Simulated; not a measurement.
## MnCuO2: which magnetic order is lowest

Wanted: the moments of MnCuO2 and the energy of each order that was tried.

Main program and level: unnamed code; PBEsol with U = 6 eV on Cu d and U = 4 eV on Mn d; plane-wave spin-polarised DFT, collinear, default PAW files, self-consistent single point.

### Step 1. The starting structure

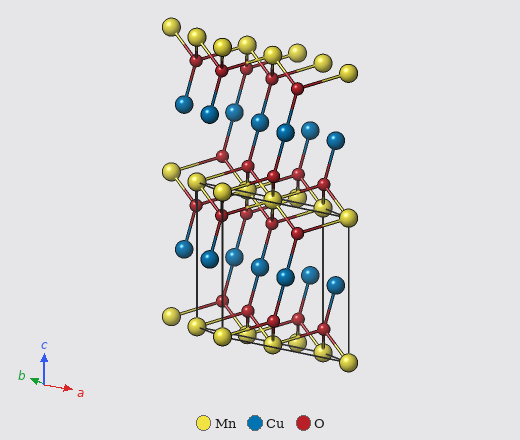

The cell as given, slightly off an axis (manganese yellow, copper blue, oxygen red). 1×2×2 cells are drawn. This picture shows the conventional cell, with its axes. Some periodic images of atoms are drawn too.

### Step 2. Run 1 (ferro ++)

The first start has every moment pointing the same way.

Input file input.yaml:

```yaml
crystal:
  lattice:
    - [2.7876207775, -1.44638316, 0.0]
    - [2.7876207775, 1.44638316, 0.0]
    - [-1.4182248592, 0.0, 5.7007968161]
  atoms:
    - { symbol: Mn, position: [0.0, 0.0, 0.0], spin: 4.5 }
    - { symbol: Cu, position: [0.5, 0.5, 0.5], spin: 1.0 }
    - { symbol: O, position: [0.59503922, 0.59503922, 0.82002781] }
    - { symbol: O, position: [0.40496078, 0.40496078, 0.17997219] }
magnetization:
  spin_polarized: true
kpoints:
  mp_grid: { grid: [12, 12, 6] }
hamiltonian:
  xc: pbesol
  hubbard:
    sites:
      - { species: Cu, l: d, u_eff: 6.0 }
      - { species: Mn, l: d, u_eff: 4.0 }
    projectors: ortho-atomic
scf:
  occupations: { method: fermi_dirac, width: 0.05 }
checkpoint:
  write: ground.run
  compress: false
  write_wavefunctions: false
  write_every: 100000
output:
  write_density: true
  write_potential: true
  elf: true
  volumetric_format: npy
```

Command:

```console
> dft run input.yaml --threads 4 --pin off --max-ram 8192MiB --backend cpu --events-out ev --progress --plain --runs-dir out
```

Numbers of over 12 decimals in the logs are rounded to 6 here.

What it wrote:

```text
Engine: dft, aarch64-unknown-linux-gnu
Pseudopotentials: kind: paw
Pseudopotential: Mn, paw, valence charge 15, recommended cutoff 420 eV (normal), Mn.paw
Pseudopotential: Cu, paw, valence charge 19, recommended cutoff 420 eV (normal), Cu.paw
Pseudopotential: O, paw, valence charge 6, recommended cutoff 420 eV (normal), O.paw
Functional definition: PBEsol
  exchange = pbesol_x
  correlation = pbesol_c
Crystal: 4 atoms, lattice volume = 45.971 Å³
Basis set: ecut = 420 eV, 899 PW (Γ)
Bands: 31, of which v1, the nominal top of the filled ones, is band 23 counted from 1 (22 counted from 0)
Symmetry: 4 space group operations
Space group: C2/m (ITA 12), of the structure as read, at distance tolerance 3.6e-5 Å
Magnetic group: BNS 12.58 (UNI 65), of the structure as read, at distance tolerance 3.6e-5 Å
k-points: 242 of 864
Non-local potential: Mn, projectors of the file, l = 0: 3, l = 1: 2, l = 2: 3, l = 3: 1
Non-local potential: Cu, projectors of the file, l = 0: 3, l = 1: 2, l = 2: 3, l = 3: 1
Non-local potential: O, projectors of the file, l = 0: 2, l = 1: 2, l = 2: 1
PAW form: soft (Blöchl's): semilocal exchange-correlation on the pseudo side does not see the compensation charge
PAW frozen core: Mn, regenerated for the run's functional, and the local potential with it (the file was generated under x = pbe(κ = 0.804, μ = 0.219515), c = pbe(β = 0.066725))
PAW frozen core: Cu, regenerated for the run's functional, and the local potential with it (the file was generated under x = pbe(κ = 0.804, μ = 0.219515), c = pbe(β = 0.066725))
PAW frozen core: O, regenerated for the run's functional, and the local potential with it (the file was generated under x = pbe(κ = 0.804, μ = 0.219515), c = pbe(β = 0.066725))
PAW one-centre angular grid: Mn, 590 points (default); XC on 64 Gauss nodes
PAW one-centre angular grid: Cu, 590 points (default); XC on 64 Gauss nodes
PAW one-centre angular grid: O, 110 points (default); XC on 64 Gauss nodes
Initial density: superposition of atomic densities (chi_scale 0.1, normalization cell, long waves kept (reshape's long-wave potential 0.20 eV rms))
Starting moments: Σ|m| = 5.5 μB on 2 of 4 sites
Initial wavefunctions: pseudopotential atomic-orbital guess
Functional: x = pbesol(κ = 0.804, μ = 0.123457), c = pbesol(β = 0.046)
SCF iter   1: F=—  HF=-11576.211716 eV  |F-HF|=—  |Δ(HF+E_count)|=         —  Δρ=9.86e-2 (↑9.40e-2 ↓9.86e-2)  dr2=6.78e0  dr2_m=2.12e0  M=4.000 μB ∫|m|=4.409 μB  β_m=0.30  ethr=3.10e-3  ⟨swp⟩=5.4  Hψ=51903  notcnv=0
preconditioner: auto → Kerker (q_TF=auto, 2.729 Å⁻¹)  [metal: Δε(μ)=0.007 eV  Ē_g=12.490 eV  σ=0.050 eV  W_gap=0.03  n_scr=16 (ndim 8)  ℏωp=30.0 eV  f_vac=0.000  D(μ)=0.73/eV (n_scr^D=2)]
spin=Collinear: Kerker preconditioning applied to the charge; magnetization (m = ρ↑ − ρ↓) channel mixes plain (no charge-response kernel on spin).
SCF iter   2: F=—  HF=-11575.596488 eV  |F-HF|=—  |Δ(HF+E_count)|=   6.15e-1  Δρ=5.87e-2 (↑5.87e-2 ↓5.55e-2)  dr2=6.30e-1  dr2_m=1.18e0  M=4.000 μB ∫|m|=4.449 μB  β_m=0.30  ethr=3.10e-3  ⟨swp⟩=3.1  Hψ=32469  notcnv=0  defer=1048
SCF iter   3: F=—  HF=-11575.851101 eV  |F-HF|=—  |Δ(HF+E_count)|=   2.55e-1  Δρ=4.45e-2 (↑4.45e-2 ↓3.80e-2)  dr2=1.60e-1  dr2_m=6.46e-1  M=4.000 μB ∫|m|=4.400 μB  β_m=0.30  ethr=1.37e-3  ⟨swp⟩=2.1  Hψ=19570  notcnv=0  defer=1048
SCF iter   4: F=—  HF=-11576.066036 eV  |F-HF|=—  |Δ(HF+E_count)|=   2.15e-1  Δρ=3.07e-2 (↑3.07e-2 ↓2.65e-2)  dr2=2.13e-2  dr2_m=3.39e-1  M=4.000 μB ∫|m|=4.371 μB  β_m=0.30  ethr=3.47e-4  ⟨swp⟩=2.8  Hψ=29596  notcnv=0  defer=1048
SCF iter   5: F=—  HF=-11576.159399 eV  |F-HF|=—  |Δ(HF+E_count)|=   9.34e-2  Δρ=2.29e-2 (↑2.29e-2 ↓1.96e-2)  dr2=1.83e-2  dr2_m=1.87e-1  M=4.000 μB ∫|m|=4.342 μB  β_m=0.30  ethr=4.62e-5  ⟨swp⟩=2.2  Hψ=18315  notcnv=0  defer=1048
SCF iter   6: F=—  HF=-11576.211532 eV  |F-HF|=—  |Δ(HF+E_count)|=   5.21e-2  Δρ=1.60e-2 (↑1.50e-2 ↓1.60e-2)  dr2=4.18e-3  dr2_m=9.99e-2  M=4.000 μB ∫|m|=4.324 μB  β_m=0.30  ethr=3.98e-5  ⟨swp⟩=2.3  Hψ=27234  notcnv=0  defer=1046
Mixer restart at iter 6: flushing history
spin-set hold released at iteration 6 (site moments contracting): the magnetisation degrees of freedom join the quasi-Newton model from the next iteration; the mixer history was flushed
SCF iter   7: F=—  HF=-11576.241224 eV  |F-HF|=—  |Δ(HF+E_count)|=   2.97e-2  Δρ=1.18e-2 (↑1.17e-2 ↓1.18e-2)  dr2=2.70e-3  dr2_m=5.78e-2  M=4.000 μB ∫|m|=4.305 μB  β_m=0.65  ethr=9.08e-6  ⟨swp⟩=2.1  Hψ=23821  notcnv=0  defer=1047
SCF iter   8: F=—  HF=-11576.288334 eV  |F-HF|=—  |Δ(HF+E_count)|=   4.71e-2  Δρ=3.91e-3 (↑2.07e-3 ↓3.91e-3)  dr2=7.58e-3  dr2_m=1.34e-3  M=4.000 μB ∫|m|=4.260 μB  β_m=0.61  ethr=5.87e-6  ⟨swp⟩=2.4  Hψ=27985  notcnv=0  defer=1047
SCF iter   9: F=—  HF=-11576.288015 eV  |F-HF|=—  |Δ(HF+E_count)|=   3.18e-4  Δρ=2.26e-3 (↑2.26e-3 ↓1.10e-3)  dr2=1.69e-3  dr2_m=1.09e-3  M=4.000 μB ∫|m|=4.247 μB  β_m=0.80  ethr=5.87e-6  ⟨swp⟩=2.0  Hψ=27145  notcnv=0  defer=1058
SCF iter  10: F=—  HF=-11576.289276 eV  |F-HF|=—  |Δ(HF+E_count)|=   1.26e-3  Δρ=1.67e-3 (↑1.67e-3 ↓1.51e-3)  dr2=2.16e-3  dr2_m=1.21e-4  M=4.000 μB ∫|m|=4.235 μB  β_m=0.58  ethr=3.67e-6  ⟨swp⟩=2.0  Hψ=27388  notcnv=0  defer=1058
SCF iter  11: F=—  HF=-11576.288659 eV  |F-HF|=—  |Δ(HF+E_count)|=   6.17e-4  Δρ=3.20e-4 (↑2.20e-4 ↓3.20e-4)  dr2=9.95e-5  dr2_m=1.43e-5  M=4.000 μB ∫|m|=4.230 μB  β_m=0.79  ethr=3.67e-6  ⟨swp⟩=2.0  Hψ=25946  notcnv=0  defer=1058
SCF iter  12: F=—  HF=-11576.288654 eV  |F-HF|=—  |Δ(HF+E_count)|=   4.30e-6  Δρ=1.06e-4 (↑8.73e-5 ↓1.06e-4)  dr2=2.94e-5  dr2_m=9.18e-7  M=4.000 μB ∫|m|=4.227 μB  β_m=0.90  ethr=2.16e-7  ⟨swp⟩=1.9  Hψ=19831  notcnv=0  defer=1058
SCF iter  13: F=—  HF=-11576.288649 eV  |F-HF|=—  |Δ(HF+E_count)|=   5.60e-6  Δρ=6.81e-5 (↑6.81e-5 ↓5.89e-5)  dr2=1.22e-5  dr2_m=7.79e-8  M=4.000 μB ∫|m|=4.226 μB  β_m=0.95  ethr=6.39e-8  ⟨swp⟩=2.2  Hψ=21728  notcnv=0  defer=1058
SCF iter  14: F=—  HF=-11576.288647 eV  |F-HF|=—  |Δ(HF+E_count)|=   2.21e-6  Δρ=3.03e-5 (↑3.03e-5 ↓1.75e-5)  dr2=1.01e-6  dr2_m=4.71e-8  M=4.000 μB ∫|m|=4.226 μB  β_m=0.97  ethr=2.65e-8  ⟨swp⟩=1.8  Hψ=16248  notcnv=0  defer=1058
iter 15 met the thresholds in force, and the SCF goes on: an eigenvalue changes by 0.79 meV, over its tolerance of 0.50 meV (output.eigenvalues, Limitations)
SCF iter  15: F=-11576.288646 eV  HF=-11576.288646 eV  |F-HF|=4.62e-8  |Δ(HF+E_count)|=   1.46e-7  Δρ=1.23e-5 (↑1.23e-5 ↓3.60e-6)  dr2=7.29e-8  dr2_m=1.13e-8  M=4.000 μB ∫|m|=4.226 μB  β_m=0.99  ethr=2.17e-10  ⟨swp⟩=6.8  Hψ=54156  notcnv=0
SCF iter  16: F=-11576.288646 eV  HF=-11576.288646 eV  |F-HF|=1.12e-8  |Δ(HF+E_count)|=   4.77e-9  Δρ=4.00e-6 (↑3.55e-6 ↓4.00e-6)  dr2=1.11e-8  dr2_m=2.27e-9  M=4.000 μB ∫|m|=4.226 μB  ethr=1.58e-10  ⟨swp⟩=1.2  Hψ=38095  notcnv=0
SCF 1 converged in 16 iterations: F = -11576.288646 eV  dr2 = 1.11e-8
  greatest PAW one-centre occupation: 1.002 electrons in one spin orbital (limit 2), on the Mn atom at site 0 (counted from 0), in its partial waves of l = 1
SCF converged after 16 iterations
an eigenvalue changed by more than its tolerance at an iteration that met the thresholds in force, so the SCF went on 1 time: the last check found none over its tolerance
Magnetization: 4.0000 μB (25.0000 up, 21.0000 down)
Absolute magnetization: 4.2352 μB (∫|ρ↑−ρ↓|, with the PAW one-centre terms)
Spin contamination: 0.0910 ħ² per cell (⟨S²⟩ above its minimum at these occupations)
Per-site moments (μB) at R_I (Å): [(3.403068, 0.799980), (-0.010757, 0.753223), (-0.017384, 0.753223), (-0.017384, 0.753223)]
Free energy (F): -11576.288646 eV
Harris-Foulkes:  -11576.288646 eV  (|F-HF|=1.12e-8)
Internal energy: -11576.288487 eV  (E = F + TS)
E sigma→0 (E₀):  -11576.288567 eV
Entropy (-TS):   -0.000160 eV (-0.040 meV/atom)
Fermi energy:    10.687022 eV
--- Per-component energies (eV) ---
  E_band       = -780.176630
  E_kinetic    = 946.971064
  E_local      = -7636.590068  (includes V_loc(G=0)·N_el)
  E_nonlocal   = 746.781559
  E_hartree    = 3236.327192
  E_xc         = -343.333688
  E_vxc        = -441.841042  (∫ρ·V_xc dr)
  E_hubbard    = 2.241133  (on-site DFT+U / exact-exchange correction)
  E_vhub       = -35.078427  (the Hubbard potential's part of the band-sum identity)
  E_paw        = -3210.473788  (= ΣΔE_a)
  E_vpaw       = -833.080406  (= ΣTr[D̂ρ^β])
  E_aug_tail   = 0.005083  (compensation charges beyond the density's cutoff)
  E_ewald      = -5318.663402
  E_core_change = 0.446428  (= ΣΔE_core)
  E_smearing   = -0.000160  (= −TS)
  E_closure    = 0.000000  (closes the sum)
  Σ components = -11576.288646   (vs F -11576.288646, Δ=0.00e0)
--- Band table (eV; the first three rows and the last of 484) ---
  k-point 0 ↑: bands = [... 19 lower, 6.9639, 7.0650, 7.1976, 7.9962, 8.0650, 10.5813, 12.2682, 12.5606, ... 4 higher]
  k-point 1 ↑: bands = [... 19 lower, 6.7459, 6.7965, 7.4850, 8.2866, 8.3071, 10.4983, 12.2042, 12.8383, ... 4 higher]
  k-point 2 ↑: bands = [... 19 lower, 6.4611, 6.7492, 7.5902, 8.6996, 8.7495, 10.2868, 12.0660, 13.5494, ... 4 higher]
  k-point 241 ↓: bands = [... 19 lower, 8.3515, 9.2058, 12.5468, 13.9527, 13.9863, 14.1442, 14.5909, 14.6604, ... 4 higher]
Occupation matrices written to <dir>
```

Wall time 19 s (4 threads of Arm Neoverse V1, shared host); peak memory 0.85 GiB; 70 s of CPU time.

Reading the cycles: dr2 is the Hartree energy of the density residual (eV), the measure of convergence; HF is the Harris–Foulkes estimate of the energy, which meets the free energy F at convergence.

Site moment by atom:

| atom | site moment (μB) |
| --- | --- |
| Mn1 | 3.40 |
| Cu2 | -0.01 |
| O3 | -0.02 |
| O4 | -0.02 |

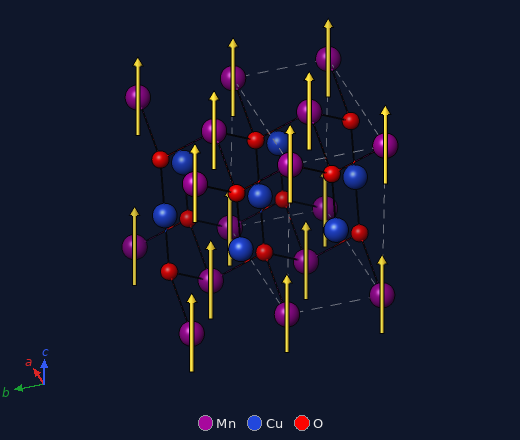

Site moment as arrows, the longest 3.40 μB. Up and down stand for the sign. Arrows give size and sign along the axis of quantisation, drawn up and down the page. 1×2×1 conventional cells are drawn. Some periodic images of atoms are drawn too.

The run ends ferromagnetic, with moments up to 3.40 μB; some typed moments fell under 0.15 μB.

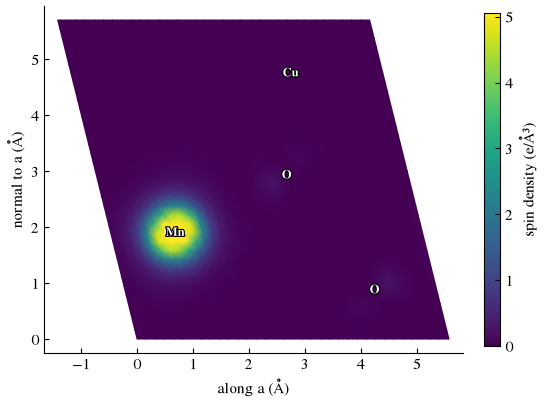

Spin density in the ac plane of the conventional cell at fractional y = 0.000, with atoms of Mn and Cu and O within 0.2 Å of it. The map starts off the cell's origin, so that atoms lie inside it.

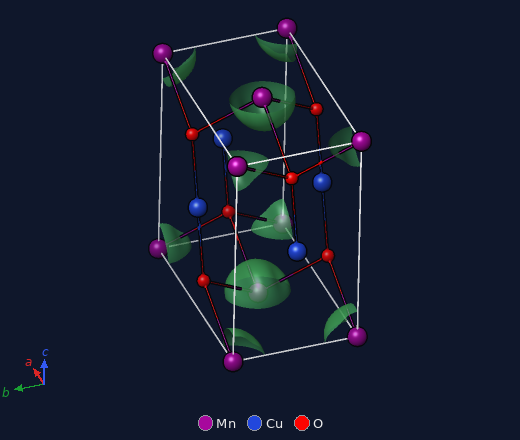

Surface of spin density = 0.56 e/Å³, which holds about 70 % of the integral of its size.

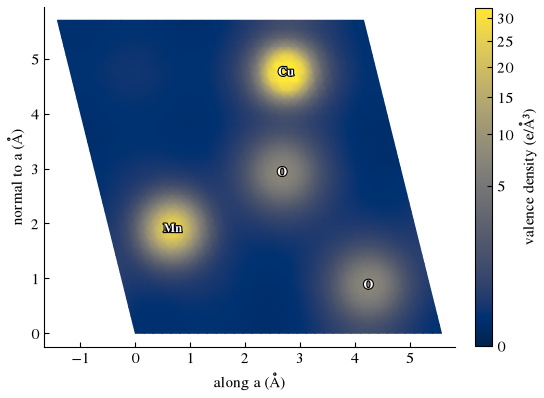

Valence density in the ac plane of the conventional cell at fractional y = 0.000, with atoms of Mn and Cu and O within 0.2 Å of it. It is the smooth field of the valence electrons, not physical close to the nuclei. The map starts off the cell's origin, so that atoms lie inside it. The colour scale is stretched toward low values.

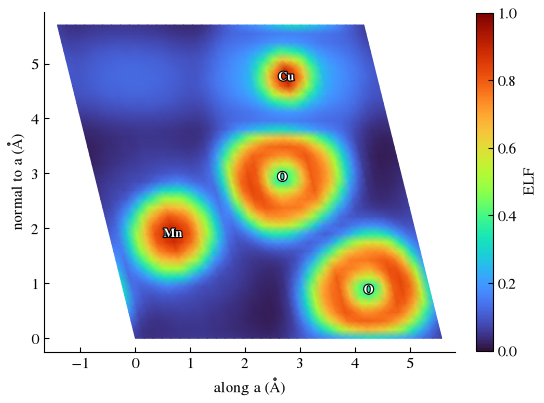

ELF in the ac plane of the conventional cell at fractional y = 0.000, with atoms of Mn and Cu and O within 0.2 Å of it. It is the smooth field of the valence electrons, not physical close to the nuclei. The map starts off the cell's origin, so that atoms lie inside it.

### Step 3. Run 2 (antiferro q=(0,1/2,1/2) +−−+)

Wavevectors q are in fractions of the reciprocal vectors of the first cell as typed.

Opposed moments come next; the k mesh has the same density, so that energies compare.

The shells start from the occupation matrices of the lowest run so far, in the hope that the orders share one orbital state.

This order needs a doubled cell of 8 atoms.

Input file input.yaml:

```yaml
crystal:
  lattice:
    - [2.7876207775, -1.44638316, 0.0]
    - [5.575241555, 2.89276632, 0.0]
    - [1.3693959183, 1.44638316, 5.7007968161]
  atoms:
    - { symbol: Mn, position: [0.0, 0.0, 0.0], spin: 4.5 }
    - { symbol: Mn, position: [0.0, 0.5, 0.0], spin: -4.5 }
    - { symbol: Cu, position: [0.5, 0.0, 0.5], spin: -1.0 }
    - { symbol: Cu, position: [0.5, 0.5, 0.5], spin: 1.0 }
    - { symbol: O, position: [0.59503922, 0.887505705, 0.82002781] }
    - { symbol: O, position: [0.59503922, 0.387505705, 0.82002781] }
    - { symbol: O, position: [0.40496078, 0.112494295, 0.17997219] }
    - { symbol: O, position: [0.40496078, 0.612494295, 0.17997219] }
magnetization:
  spin_polarized: true
kpoints:
  mp_grid: { grid: [12, 6, 6] }
hamiltonian:
  xc: pbesol
  hubbard:
    occupation_matrices:
      a0_more:
        matrix:
          - [0.9972, 0.0007, 0.0, -0.0012, 0.0]
          - [0.0007, 0.9875, 0.0, 0.0073, 0.0]
          - [0.0, 0.0, 0.6991, 0.0, -0.2091]
          - [-0.0012, 0.0073, 0.0, 0.9913, 0.0]
          - [0.0, 0.0, -0.2091, 0.0, 0.8497]
      a0_less:
        matrix:
          - [0.0569, 0.0085, 0.0, 0.0047, 0.0]
          - [0.0085, 0.111, 0.0, -0.037, 0.0]
          - [0.0, 0.0, 0.2043, 0.0, 0.1002]
          - [0.0047, -0.037, 0.0, 0.1134, 0.0]
          - [0.0, 0.0, 0.1002, 0.0, 0.1365]
      a1_more:
        matrix:
          - [0.901, 0.0068, 0.0, -0.001, 0.0]
          - [0.0068, 0.9946, 0.0, 0.0001, 0.0]
          - [0.0, 0.0, 0.9953, 0.0, 0.0001]
          - [-0.001, 0.0001, 0.0, 0.9965, 0.0]
          - [0.0, 0.0, 0.0001, 0.0, 0.9971]
      a1_less:
        matrix:
          - [0.9005, 0.0058, 0.0, -0.0017, 0.0]
          - [0.0058, 0.9911, 0.0, 0.0001, 0.0]
          - [0.0, 0.0, 0.9866, 0.0, 0.0015]
          - [-0.0017, 0.0001, 0.0, 0.9961, 0.0]
          - [0.0, 0.0, 0.0015, 0.0, 0.9969]
    sites:
      - { site: 0, l: d, u_eff: 4.0, starting_ns: [{ spin: up, occupation_matrix: a0_more }, { spin: down, occupation_matrix: a0_less }] }
      - { site: 1, l: d, u_eff: 4.0, starting_ns: [{ spin: up, occupation_matrix: a0_less }, { spin: down, occupation_matrix: a0_more }] }
      - { site: 2, l: d, u_eff: 6.0, starting_ns: [{ spin: up, occupation_matrix: a1_less }, { spin: down, occupation_matrix: a1_more }] }
      - { site: 3, l: d, u_eff: 6.0, starting_ns: [{ spin: up, occupation_matrix: a1_more }, { spin: down, occupation_matrix: a1_less }] }
    projectors: ortho-atomic
scf:
  occupations: { method: fermi_dirac, width: 0.05 }
  lower_state_search: "off"
checkpoint:
  write: ground.run
  compress: false
  write_wavefunctions: false
  write_every: 100000
```

What it wrote:

```text
[...]
Crystal: 8 atoms, lattice volume = 91.942 Å³
Basis set: ecut = 420 eV, 1799 PW (Γ)
Bands: 62, of which v1, the nominal top of the filled ones, is band 46 counted from 1 (45 counted from 0)
Symmetry: 2 space group operations
[...]
k-points: 220 of 432
[...]
Starting moments: Σ|m| = 11 μB on 4 of 8 sites
Starting magnetic order: antiferromagnet; a translation exchanges its spin sublattices: spin-degenerate at every k-point
[...]
the translation (0, 0.5, 0) carries every atom to within crystal.symmetry.tolerance of an atom of its element with the starting moment reversed, but both spin channels are solved: the dense FFT box has an odd point count along it
SCF iter   1: F=—  HF=-23153.137741 eV  |F-HF|=—  |Δ(HF+E_count)|=         —  Δρ=9.57e-2 (↑9.57e-2 ↓9.57e-2)  dr2=1.38e1  dr2_m=4.08e0  M=-0.000 μB ∫|m|=8.439 μB  β_m=0.30  ethr=3.10e-3  ⟨swp⟩=5.3  Hψ=89452  notcnv=0  defer=560
[...]
spin=Collinear: Resta preconditioning applied to the charge; magnetization (m = ρ↑ − ρ↓) channel mixes plain (no charge-response kernel on spin).
SCF iter   2: F=—  HF=-23151.675303 eV  |F-HF|=—  |Δ(HF+E_count)|=    1.46e0  Δρ=5.66e-2 (↑5.66e-2 ↓5.66e-2)  dr2=5.68e-1  dr2_m=2.38e0  M=0.000 μB ∫|m|=8.524 μB  β_m=0.30  ethr=3.10e-3  ⟨swp⟩=3.0  Hψ=54563  notcnv=0  defer=3322
[...]
SCF iter  16: F=-23152.622932 eV  HF=-23152.622932 eV  |F-HF|=7.28e-12  |Δ(HF+E_count)|=   8.26e-8  Δρ=1.26e-6 (↑7.90e-7 ↓1.26e-6)  dr2=2.22e-9  dr2_m=3.93e-10  M=0.000 μB ∫|m|=8.331 μB  ethr=1.09e-10  ⟨swp⟩=1.0  Hψ=73226  notcnv=0
SCF 1 converged in 16 iterations: F = -23152.622932 eV  dr2 = 2.22e-9
[...]
SCF converged after 16 iterations
Magnetization: 0.0000 μB (46.0000 up, 46.0000 down)
Absolute magnetization: 8.3654 μB (∫|ρ↑−ρ↓|, with the PAW one-centre terms)
[...]
Per-site moments (μB) at R_I (Å): [(3.370874, 0.799980), (-3.370874, 0.799980), (-0.00339659, 0.753223), (0.00339669, 0.753223), (0.034057, 0.753223), (-0.034057, 0.753223), (0.034057, 0.753223), (-0.034057, 0.753223)]
Free energy (F): -23152.622932 eV
[...]
Internal energy: -23152.622930 eV  (E = F + TS)
E sigma→0 (E₀):  -23152.622931 eV
Entropy (-TS):   -0.000002 eV (-0.000 meV/atom)
Fermi energy:    10.534659 eV
[...]
--- Specified on-site occupations, and those of the state reported ---
  electrons in the specified blocks: 29.8052 specified, 29.8291 found
  site 0 (l=d) ↑: largest change of an orbital's occupation 0.0153; electrons 4.5248 specified, 4.5128 found; spectral distance 0.0119
  site 1 (l=d) ↓: largest change of an orbital's occupation 0.0153; electrons 4.5248 specified, 4.5128 found; spectral distance 0.0119
[...]
Occupation matrices written to <dir>
```

Run time: 58 s. Hardware: 4 threads; peak memory 2 GiB.

Site moment by atom:

| atom | site moment (μB) |
| --- | --- |
| Mn1 | 3.37 |
| Mn2 | -3.37 |
| Cu3 | 0.00 |
| Cu4 | 0.00 |
| O5 | 0.03 |
| O6 | -0.03 |
| O7 | 0.03 |
| O8 | -0.03 |

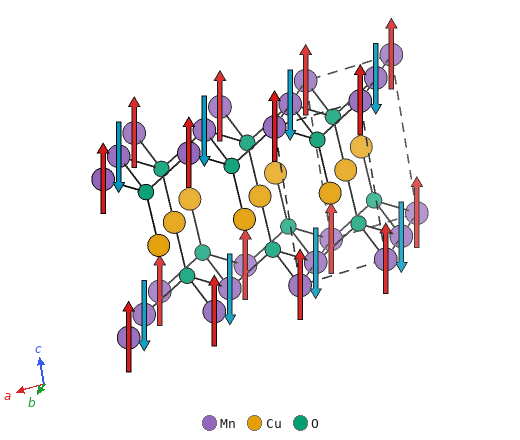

Site moment as arrows, the longest 3.37 μB. Up and down stand for the sign. Arrows give size and sign along the axis of quantisation, drawn up and down the page. The two directions have two colours. Bonds to atoms that aren't drawn are left out. 3×1×1 cells are drawn. Some periodic images of atoms are drawn too.

The run ends antiferromagnetic, with moments up to 3.37 μB; some typed moments fell under 0.15 μB, 5.70 meV an atom below the first run in free energy.

(Part 1 of 3 ends here.)

[Logs and program files are shortened in this print: banners, set-up blocks, solver, clock and traceback lines can be left out without a mark of their own.]

[Logs are printed without paths, hosts, clocks, repeated set-up lines and the standing remarks that a program may print on its own settings, such as how far it seeks lower states.]

[Hosts, paths, dates, database ids (printed as entryN), source tags and the programs' standing remarks are cut or masked in the printed files.]

[Where a cell is said to come from a database of computed structures, the database is the Materials Project.]
